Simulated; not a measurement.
# Mn on the Al site in AlH₃: how the atoms around it move

Mn on the Al site in AlH₃, a crystal with space group R3̄c: charge state −1, in a supercell of 64 atoms whose total spin moment was set to 1 μB. The atoms were relaxed with LDA.

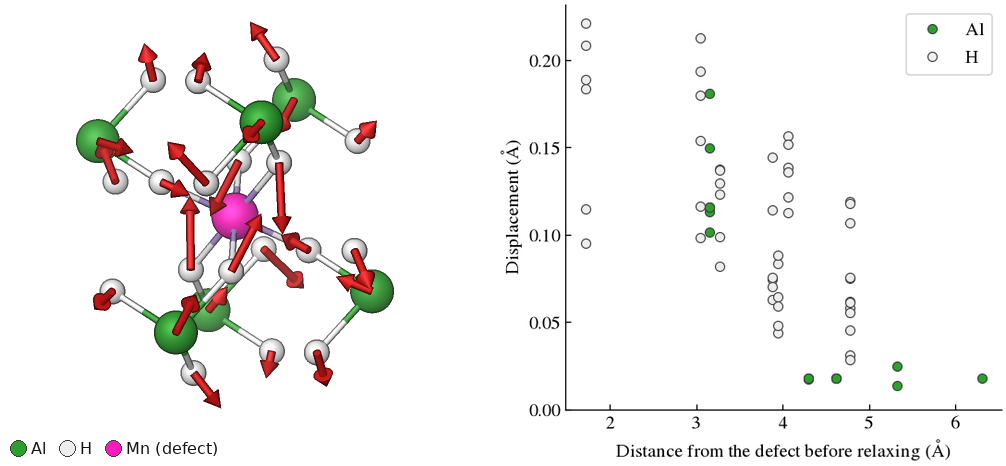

Left: the surroundings of the defect before relaxing, with arrows 7 times as long as the displacements. Right: how far each other atom moves.

The nearest neighbours of the Mn atom are six H. Their distance from it shrinks from 1.71 to 1.63 Å on average. Most of their motion is sideways: the closest two of them approach each other from 2.41 to 2.03 Å. The largest displacement of another atom is 0.22 Å; beyond 4.3 Å, half the shortest distance between a defect and its periodic image, no atom moves by more than 0.12 Å.

Cost of the run (relaxation of atoms, LDA, spin-polarised, MnAl15H48, 64 atoms, charge -1, k-mesh 1×1×1, cutoff 420 eV): 55 s of wall time on 2 threads of Arm Neoverse V2, shared host.
